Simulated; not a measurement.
**AlSiH (singlet): inputs that go wrong**

2 inputs are run for AlSiH (singlet) as typed; the log has to tell whether the result can be used and what must change.

The runs use an electronic-structure code, Gaussian basis; the settings change from run to run.

## (1) What is computed

The geometry is a PBE0/def2-TZVP stationary point (not a proven minimum).

3 atoms, charge 0, spin multiplicity 1.

Atoms are counted from 1 here; the program's logs count them from 0.

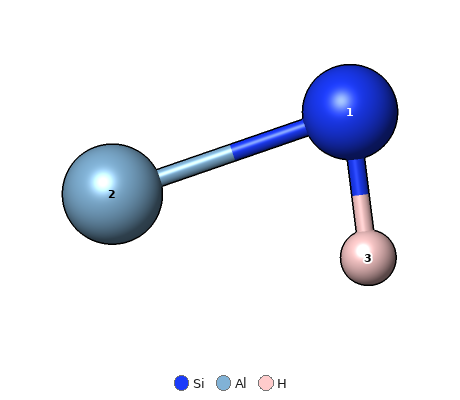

The structure; silicon blue, aluminium light blue, hydrogen pink; atoms are numbered from 1 in the order of the file.

## (2) Attempt 1

The input, in.yaml:

```yaml
crystal:
  periodic: [false, false, false]
  atoms:
    - {symbol: Si, position_ang: [0.000000, -0.066010, 1.277710]}
    - {symbol: Al, position_ang: [0.000000, 0.014356, -1.367591]}
    - {symbol: H, position_ang: [0.000000, 1.455013, 1.006599]}
basis:
  gaussian: {orbitals: "6-31G*"}
magnetization: {spin_polarized: false}
correlation: {method: sc_nevpt2, electrons: outside_noble_gas}
output: {forces: true}
```

The run is started by

```bash
> dft run in.yaml --threads 1 --pin off --events-out ev --progress --plain --max-ram 2393MiB
```

Standard output:

```text
Error: this correlation method needs an active space: name one as the reference
```

Run time: 0.03 s. Hardware: 1 thread of Intel Xeon 6975P-C, shared host.

What is wrong: The run was refused. This method needs an active space and has none. Cure: add an active_space block.

## (3) Attempt 2

The input, in.yaml:

```yaml
crystal:
  periodic: [false, false, false]
  atoms:
    - {symbol: Si, position_ang: [0.000000, -0.124739, 2.414489]}
    - {symbol: Al, position_ang: [0.000000, 0.027129, -2.584337]}
    - {symbol: H, position_ang: [0.000000, 2.749538, 1.902170]}
basis:
  gaussian: {orbitals: 6-31G}
correlation: {active_space: {window: {electrons: 2, orbitals: 6}, states: [{multiplicity: 1, weights: [1, 1]}], root: 0}}
output: {forces: true}
```

Launched as before.

Standard output:

```text
Functional definition: HF
  name "HF"
  cite "Fock, Z. Phys. 61, 126 (1930) doi:10.1007/BF01340294"
  parent pbe
  exchange = exact_x
  correlation = 0
538 factors; integrals over basis functions are off by at most 1.7e-7 eV
mean field evaluation 1: about -14450.2278 eV, gradient 8.7e0 eV
mean field evaluation 2: about -14450.2280 eV, gradient 8.6e0 eV
mean field evaluation 4: about -14451.2043 eV, gradient 8.1e-1 eV
mean field evaluation 8: about -14451.2259 eV, gradient 1.4e-3 eV
mean field evaluation 16: about -14446.8713 eV, gradient 6.3e0 eV
mean field evaluation 32: about -14451.2238 eV, gradient 3.9e-1 eV
mean field evaluation 64: about -14450.4496 eV, gradient 4.8e-1 eV
mean field -14451.22589601 eV, -531.0727562856 hartree, gradient 2.6e-6 eV, S^2 0.000000; 8 other end points of the search recorded, 0 dependent functions left out
reference -14451.22589601 eV, -531.0727562856 hartree; 14, 14 occupied and 14, 14 virtual orbitals, 538 factors
state -14452.71474837 eV, -531.1274706007 hartree
state -14452.69949804 eV, -531.1269101614 hartree
the calculation of the forces begins
Total energy: -14452.71474837 eV, -531.1274706007 hartree
Atom 0 at     0.000000    -0.124739     2.414489 Å, force    -0.000000     2.309055    -0.586843 eV/Å
Atom 1 at     0.000000     0.027129    -2.584337 Å, force     0.000000    -0.003205     0.179765 eV/Å
Atom 2 at     0.000000     2.749538     1.902170 Å, force    -0.000000    -2.305850     0.407077 eV/Å
Dipole moment:     0.000000    -0.755608    -0.027647 e Å
```

It took 2.2 s on 1 thread of Intel Xeon 6975P-C, shared host.

Diagnosis: The run converged, which proves nothing about the input. The coordinates are scaled by the bohr-ångström factor. The shortest distance is 2.92 Å, against 1.54 Å in the geometry of step 1. Its energy belongs to another geometry. Cure: restore the coordinates in ångström.

## (4) Summary

| attempt | level | ended | cause | time |
| --- | --- | --- | --- | --- |
| 1 | 'sc_nevpt2'/6-31G* | refused | this method needs an active space and has none | 0.03 s |
| 2 | CASSCF(2,6)/6-31G | converged | the coordinates are scaled by the bohr-ångström factor | 2.2 s |

1 refused, 1 converged. The input that converges on a wrong geometry or spin is the dangerous one: no error points at it, so geometry and ⟨S²⟩ have to be checked.
